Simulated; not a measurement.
## Field-gradient calculation, with input and output: Tl$_{2}$S (part 1 of 2)

- system: Tl$_{2}$S (R3, 27 atoms in the cell)
- method: DFT, r2SCAN, plane-wave PAW, default files, scalar-relativistic, no spin polarisation

It belongs to a series of runs on one base structure; here: functional r2SCAN at the relaxed positions. Figures and captions count atoms from 1; the log counts them from 0 in places.

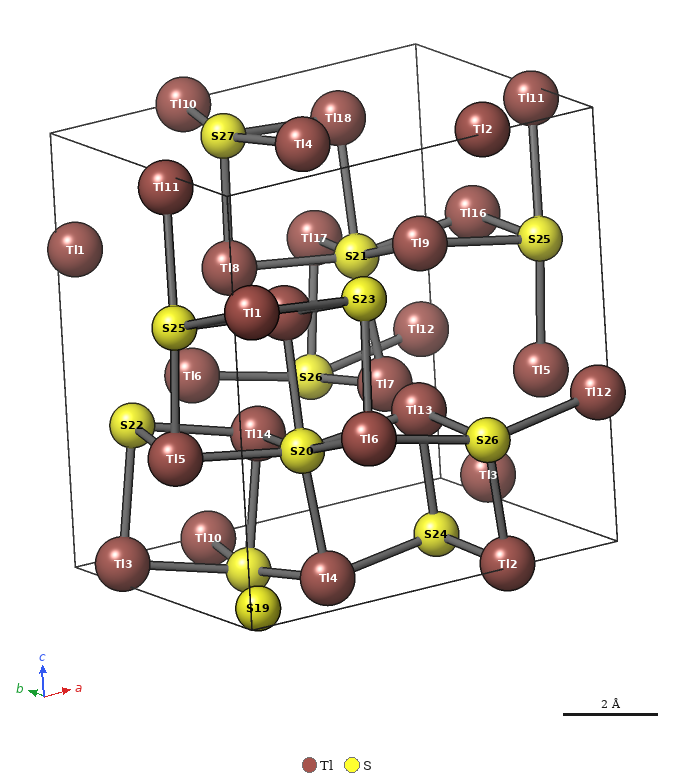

Fig. 1: The structure as given in the input (ball-and-stick view of the cell of the calculation, seen slightly off an axis; atoms are numbered from 1 in the order of the input). Near neighbours in the crystal (not all of them lie inside the picture): Tl has 3 S at 2.83 to 3.08 Å; S has 6 Tl at 2.83 to 3.08 Å.

The input
```yaml
crystal:
  lattice:
    - [6.075, 3.5074028853, 6.0633333333]
    - [-6.075, 3.5074028853, 6.0633333333]
    - [0.0, -7.0148057707, 6.0633333333]
  atoms:
    - { symbol: Tl, position: [0.0482016721, 0.9986394588, 0.7222589706] }
    - { symbol: Tl, position: [0.7222589706, 0.0482016721, 0.9986394588] }
    - { symbol: Tl, position: [0.9986394588, 0.7222589706, 0.0482016721] }
    - { symbol: Tl, position: [0.3721503264, 0.3423652028, 0.9938549987] }
    - { symbol: Tl, position: [0.9938549987, 0.3721503264, 0.3423652028] }
    - { symbol: Tl, position: [0.3423652028, 0.9938549987, 0.3721503264] }
    - { symbol: Tl, position: [0.7073661552, 0.6653114476, 0.3257376509] }
    - { symbol: Tl, position: [0.3257376509, 0.7073661552, 0.6653114476] }
    - { symbol: Tl, position: [0.6653114476, 0.3257376509, 0.7073661552] }
    - { symbol: Tl, position: [0.3492307618, 0.9698487563, 0.9989560811] }
    - { symbol: Tl, position: [0.9989560811, 0.3492307618, 0.9698487563] }
    - { symbol: Tl, position: [0.9698487563, 0.9989560811, 0.3492307618] }
    - { symbol: Tl, position: [0.6218748542, 0.293742935, 0.3368830217] }
    - { symbol: Tl, position: [0.3368830217, 0.6218748542, 0.293742935] }
    - { symbol: Tl, position: [0.293742935, 0.3368830217, 0.6218748542] }
    - { symbol: Tl, position: [0.9531173763, 0.6271408993, 0.6747746269] }
    - { symbol: Tl, position: [0.6747746269, 0.9531173763, 0.6271408993] }
    - { symbol: Tl, position: [0.6271408993, 0.6747746269, 0.9531173763] }
    - { symbol: S, position: [0.0375263953, 0.0375263953, 0.0375263953] }
    - { symbol: S, position: [0.3060323657, 0.3060323657, 0.3060323657] }
    - { symbol: S, position: [0.638223038, 0.638223038, 0.638223038] }
    - { symbol: S, position: [0.0282046427, 0.6840267811, 0.3668497768] }
    - { symbol: S, position: [0.3668497768, 0.0282046427, 0.6840267811] }
    - { symbol: S, position: [0.6840267811, 0.3668497768, 0.0282046427] }
    - { symbol: S, position: [0.9806236401, 0.3062953011, 0.6563628635] }
    - { symbol: S, position: [0.6563628635, 0.9806236401, 0.3062953011] }
    - { symbol: S, position: [0.3062953011, 0.6563628635, 0.9806236401] }
kpoints:
  mp_grid: { grid: [3, 3, 3] }
scf:
  occupations: { method: fermi_dirac, width: 0.01 }
hamiltonian:
  xc: r2scan
  pseudopotentials: { kind: paw }
output:
  forces: true
  stress: true
  populations: true
  efg: { quadrupole_moments_barn: { S: -0.0694 }, contact_densities: true }
```

Run as:
```bash
dft run input.yaml --threads 4 --pin off --max-ram 8192MiB --backend cpu --events-out ev --progress --plain --runs-dir out
```

Log
```
Tl: output.efg is read without spin–orbit coupling, which moves field gradients at and beside such atoms by some per cent and up to a factor of two; PAW files take it under magnetization.noncollinear and magnetization.spin_orbit
Engine: dft, aarch64-unknown-linux-gnu
Pseudopotentials: kind: paw
Pseudopotential: Tl, paw, valence charge 13, recommended cutoff 500 eV (meta_gga), Tl.paw
Pseudopotential: S, paw, valence charge 6, recommended cutoff 500 eV (meta_gga), S.paw
Functional definition: r2SCAN
  parameter k0 = 0.174
  parameter k1 = 0.065
  parameter a1 = 4.9479
  exchange = r2scan_x(k0 = k0, k1 = k1, a1 = a1)
  correlation = r2scan_c
Crystal: 27 atoms, lattice volume = 775.166 Å³
Basis set: ecut = 500 eV, 19691 PW (Γ), exchange–correlation on 288×288×288 points (64 copies of the dense FFT grid, shifted against one another)
Bands: 173, of which v1, the nominal top of the filled ones, is band 144 counted from 1 (143 counted from 0)
Symmetry: 3 space group operations
Space group: R3 (ITA 146), of the structure as read, at distance tolerance 9.2e-5 Å
k-points: 6 of 27 (time reversal used)
Non-local potential: Tl, projectors of the file, l = 0: 2, l = 1: 2, l = 2: 2, l = 3: 1
Non-local potential: S, projectors of the file, l = 0: 2, l = 1: 2, l = 2: 2
PAW form: soft (Blöchl's): semilocal exchange-correlation on the pseudo side does not see the compensation charge
PAW frozen core: Tl, regenerated for the run's functional (the file was generated under x = pbe(κ = 0.804, μ = 0.2195149727645171), c = pbe(β = 0.06672455060314922))
PAW frozen core: S, regenerated for the run's functional (the file was generated under x = pbe(κ = 0.804, μ = 0.2195149727645171), c = pbe(β = 0.06672455060314922))
PAW one-centre angular grid: Tl, 590 points (default); XC on 160 Gauss nodes
PAW one-centre angular grid: S, 302 points (default); XC on 160 Gauss nodes
Initial density: superposition of atomic densities (neutral atoms: chi_scale 0, normalization atom), corrected by the library's trained network
Initial wavefunctions: pseudopotential atomic-orbital guess
Functional: x = r2scan, c = r2scan; τ floored in thin density (d = 2e-4 eV/Å³)
SCF iter   1: F=—  HF=-214418.501383 eV  |F-HF|=—  |Δ(HF+E_count)|=         —  Δρ=7.98e-3  dr2=4.01e-1  dr2_τ=1.29e-1  ethr=1.77e-3  ⟨swp⟩=6.0  Hψ=3597  notcnv=0  defer=8
preconditioner: auto → Resta (q_TF=auto, 2.313 Å⁻¹)  ε∞=4.4  [insulator: Δε(μ)=1.202 eV  Ē_g=12.287 eV  σ=0.010 eV  W_gap=1.00  n_scr=154 (ndim 8)  ℏωp=22.6 eV  f_vac=0.005  D(μ)=0.00/eV (n_scr^D=0)  ε∞_Penn≈4.4]
SCF iter   2: F=—  HF=-214418.498943 eV  |F-HF|=—  |Δ(HF+E_count)|=   2.44e-3  Δρ=3.11e-3  dr2=6.13e-2  dr2_τ=7.35e-3  ethr=1.39e-4  ⟨swp⟩=2.0  Hψ=2034  notcnv=0  defer=144
SCF iter   3: F=—  HF=-214418.489750 eV  |F-HF|=—  |Δ(HF+E_count)|=   9.19e-3  Δρ=7.44e-4  dr2=3.61e-3  dr2_τ=2.04e-4  ethr=2.13e-5  ⟨swp⟩=2.3  Hψ=1738  notcnv=0  defer=144
SCF iter   4: F=—  HF=-214418.490685 eV  |F-HF|=—  |Δ(HF+E_count)|=   9.35e-4  Δρ=2.12e-4  dr2=4.92e-4  dr2_τ=3.91e-5  ethr=1.25e-6  ⟨swp⟩=2.0  Hψ=1183  notcnv=0  defer=144
SCF iter   5: F=—  HF=-214418.490794 eV  |F-HF|=—  |Δ(HF+E_count)|=   1.09e-4  Δρ=4.92e-5  dr2=1.74e-5  dr2_τ=8.76e-7  ethr=1.71e-7  ⟨swp⟩=2.3  Hψ=1755  notcnv=0  defer=144
SCF iter   6: F=—  HF=-214418.491307 eV  |F-HF|=—  |Δ(HF+E_count)|=   5.14e-4  Δρ=1.12e-5  dr2=1.18e-6  dr2_τ=1.12e-7  ethr=6.05e-9  ⟨swp⟩=2.0  Hψ=1778  notcnv=0  defer=144
SCF iter   7: F=—  HF=-214418.491308 eV  |F-HF|=—  |Δ(HF+E_count)|=   4.61e-7  Δρ=3.35e-6  dr2=1.59e-7  dr2_τ=7.01e-9  ethr=3.47e-11  ⟨swp⟩=10.7  Hψ=5076  notcnv=0
SCF iter   8: F=-214418.491308 eV  HF=-214418.491308 eV  |F-HF|=1.63e-8  |Δ(HF+E_count)|=   3.32e-8  Δρ=1.26e-6  dr2=2.65e-8  dr2_τ=1.99e-9  ethr=3.47e-11  ⟨swp⟩=4.3  Hψ=3183  notcnv=0
SCF 1 converged in 8 iterations: F = -214418.491308 eV  dr2 = 2.65e-8
  greatest PAW one-centre occupation: 0.963 electrons in one spin orbital (limit 2), on the Tl atom at site 8 (counted from 0), in its partial waves of l = 2
SCF converged after 8 iterations
Free energy (F): -214418.491308 eV
Harris-Foulkes:  -214418.491308 eV  (|F-HF|=1.63e-8)
Internal energy: -214418.491308 eV  (E = F + TS)
E sigma→0 (E₀):  -214418.491308 eV
Fermi energy:    7.838066 eV
--- Per-component energies (eV) ---
  E_band       = -449.893092
  E_kinetic    = 6969.516631
  E_local      = -18907.708230  (includes V_loc(G=0)·N_el)
  E_nonlocal   = 5976.947045
  E_hartree    = 6994.013886
  E_xc         = -4765.469020
  E_vxc        = -3674.947930  (∫ρ·V_xc dr)
  E_paw        = -188925.741707  (= ΣΔE_a)
  E_vpaw       = -5058.850078  (= ΣTr[D̂ρ^β])
  E_aug_tail   = 0.000329  (compensation charges beyond the density's cutoff)
  E_vtau       = 257.114089  (kinetic-family band-sum trace: ∫τ·v_τ [+ j·A + Jᵃ·Aᵃ] dr)
  E_ewald      = -21777.778038
  E_core_change = 17.727797  (= ΣΔE_core)
  E_smearing   = -0.000000  (= −TS)
  E_closure    = -0.000000  (closes the sum)
  Σ components = -214418.491308   (vs F -214418.491308, Δ=0.00e0)
--- Forces (eV/Å), atoms counted from 1 ---
  atom   1  Tl    -0.00880400     0.01207409     0.05074465
  atom   2  Tl    -0.00605447    -0.01366153     0.05074465
  atom   3  Tl     0.01485847     0.00158744     0.05074465
  atom   4  Tl    -0.00830839    -0.01638989     0.02270493
  atom   5  Tl     0.01834826     0.00099966     0.02270493
  atom   6  Tl    -0.01003987     0.01539023     0.02270493
  atom   7  Tl    -0.01031180    -0.00713243     0.03074540
  atom   8  Tl     0.01133277    -0.00536407     0.03074540
  atom   9  Tl    -0.00102097     0.01249650     0.03074540
  atom  10  Tl    -0.01879714    -0.00135700    -0.02155357
  atom  11  Tl     0.01057377    -0.01560030    -0.02155357
  atom  12  Tl     0.00822337     0.01695730    -0.02155357
  atom  13  Tl     0.00075083     0.00829315    -0.03650397
  atom  14  Tl    -0.00755750    -0.00349634    -0.03650397
  atom  15  Tl     0.00680667    -0.00479681    -0.03650397
  atom  16  Tl     0.00724346     0.01489211    -0.05168547
  atom  17  Tl    -0.01651867    -0.00117303    -0.05168547
  atom  18  Tl     0.00927521    -0.01371908    -0.05168547
  atom  19  S     -0.00000000    -0.00000000     0.01431345
  atom  20  S     -0.00000000     0.00000000    -0.00747940
  atom  21  S      0.00000000    -0.00000000     0.00783514
  atom  22  S      0.00478180     0.00356125     0.00704216
  atom  23  S     -0.00547504     0.00236053     0.00704216
  atom  24  S      0.00069324    -0.00592179     0.00704216
  atom  25  S      0.01752816     0.00878343    -0.00638828
  atom  26  S     -0.01637076     0.01078811    -0.00638828
  atom  27  S     -0.00115740    -0.01957155    -0.00638828
  max |Σ_I F_I| component: 1.33e-5 eV/Å
--- Stress (GPa, compression-positive) ---
        1.125397       0.000000      -0.000000
       -0.000000       1.125397       0.000000
       -0.000000       0.000000       1.039726
  P = ⅓ Tr σ = 1.0968 GPa (10.968 kbar)
--- PAW observables at the nuclei: V_zz in 10²¹ V/m², potentials from the cell's mean, atoms counted from 1 ---
  atom   1  Tl V_zz =   -14.211233   η = 0.4681   by run symmetry: allowed
            electrostatic potential = -17132.709729 V   contact ρ = 15277320.412673 e/Å³
  atom   2  Tl V_zz =   -14.211233   η = 0.4681   by run symmetry: allowed
            electrostatic potential = -17132.709729 V   contact ρ = 15277320.412654 e/Å³
  atom   3  Tl V_zz =   -14.211233   η = 0.4681   by run symmetry: allowed
            electrostatic potential = -17132.709729 V   contact ρ = 15277320.412629 e/Å³
  atom   4  Tl V_zz =   -10.586682   η = 0.8612   by run symmetry: allowed
            electrostatic potential = -17132.751497 V   contact ρ = 15277292.706480 e/Å³
  atom   5  Tl V_zz =   -10.586682   η = 0.8612   by run symmetry: allowed
            electrostatic potential = -17132.751497 V   contact ρ = 15277292.706548 e/Å³
  atom   6  Tl V_zz =   -10.586682   η = 0.8612   by run symmetry: allowed
            electrostatic potential = -17132.751497 V   contact ρ = 15277292.706575 e/Å³
  atom   7  Tl V_zz =   +12.965116   η = 0.6909   by run symmetry: allowed
            electrostatic potential = -17132.752418 V   contact ρ = 15277324.255499 e/Å³
  atom   8  Tl V_zz =   +12.965116   η = 0.6909   by run symmetry: allowed
            electrostatic potential = -17132.752418 V   contact ρ = 15277324.255462 e/Å³
  atom   9  Tl V_zz =   +12.965116   η = 0.6909   by run symmetry: allowed
            electrostatic potential = -17132.752418 V   contact ρ = 15277324.255531 e/Å³
  atom  10  Tl V_zz =   +11.470826   η = 0.8502   by run symmetry: allowed
            electrostatic potential = -17132.754116 V   contact ρ = 15277294.331470 e/Å³
  atom  11  Tl V_zz =   +11.470826   η = 0.8502   by run symmetry: allowed
            electrostatic potential = -17132.754116 V   contact ρ = 15277294.331527 e/Å³
  atom  12  Tl V_zz =   +11.470826   η = 0.8502   by run symmetry: allowed
            electrostatic potential = -17132.754116 V   contact ρ = 15277294.331478 e/Å³
  atom  13  Tl V_zz =   -13.160776   η = 0.6542   by run symmetry: allowed
            electrostatic potential = -17132.718345 V   contact ρ = 15277298.823575 e/Å³
  atom  14  Tl V_zz =   -13.160776   η = 0.6542   by run symmetry: allowed
            electrostatic potential = -17132.718345 V   contact ρ = 15277298.823705 e/Å³
  atom  15  Tl V_zz =   -13.160776   η = 0.6542   by run symmetry: allowed
            electrostatic potential = -17132.718345 V   contact ρ = 15277298.823521 e/Å³
  atom  16  Tl V_zz =   -13.937566   η = 0.6151   by run symmetry: allowed
            electrostatic potential = -17132.696659 V   contact ρ = 15277319.965833 e/Å³
  atom  17  Tl V_zz =   -13.937566   η = 0.6151   by run symmetry: allowed
            electrostatic potential = -17132.696659 V   contact ρ = 15277319.965880 e/Å³
  atom  18  Tl V_zz =   -13.937566   η = 0.6151   by run symmetry: allowed
            electrostatic potential = -17132.696659 V   contact ρ = 15277319.965915 e/Å³
  atom  19  S  V_zz =    -1.412573   η = 0.0000   by run symmetry: allowed   C_q = +2.3704 MHz
            electrostatic potential = -1636.246263 V   contact ρ = 19740.304976 e/Å³
  atom  20  S  V_zz =    -1.448716   η = 0.0000   by run symmetry: allowed   C_q = +2.4311 MHz
            electrostatic potential = -1636.235084 V   contact ρ = 19740.219956 e/Å³
  atom  21  S  V_zz =    -0.990588   η = 0.0000   by run symmetry: allowed   C_q = +1.6623 MHz
            electrostatic potential = -1636.230946 V   contact ρ = 19740.351770 e/Å³
  atom  22  S  V_zz =    -2.018394   η = 0.3863   by run symmetry: allowed   C_q = +3.3870 MHz
            electrostatic potential = -1636.235701 V   contact ρ = 19740.233126 e/Å³
  atom  23  S  V_zz =    -2.018394   η = 0.3863   by run symmetry: allowed   C_q = +3.3870 MHz
            electrostatic potential = -1636.235701 V   contact ρ = 19740.233126 e/Å³
```

Timing: the run behind this (27 atoms in its input) took 2.4 min on 4 threads of Arm Neoverse N1, with a peak memory of 4.4 GiB. The host was shared, so the time is rough. The program was a development build.
